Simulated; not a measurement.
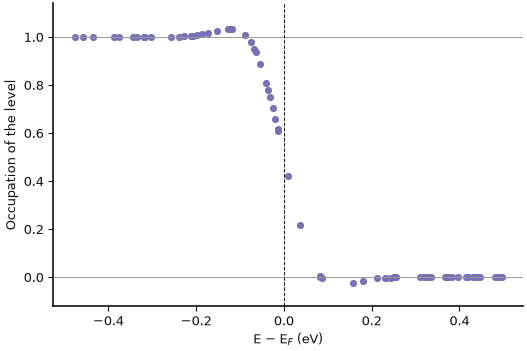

Occupations of the one-electron levels of the k mesh against their energy, from a run on Rh, space group Fm-3m (No. 225), 1 atom in the cell, with the program.

Name the smearing function and its width.

Answer. Methfessel-Paxton smearing with a width of 0.1 eV. The occupations overshoot on both sides, up to 1.035 below the Fermi level and down to −0.024 above it.

Time and hardware: the run behind this took 3.8 s (wall time) on one thread of Intel Xeon Platinum 8375C (Ice Lake). The host was shared, and the program was a development build.
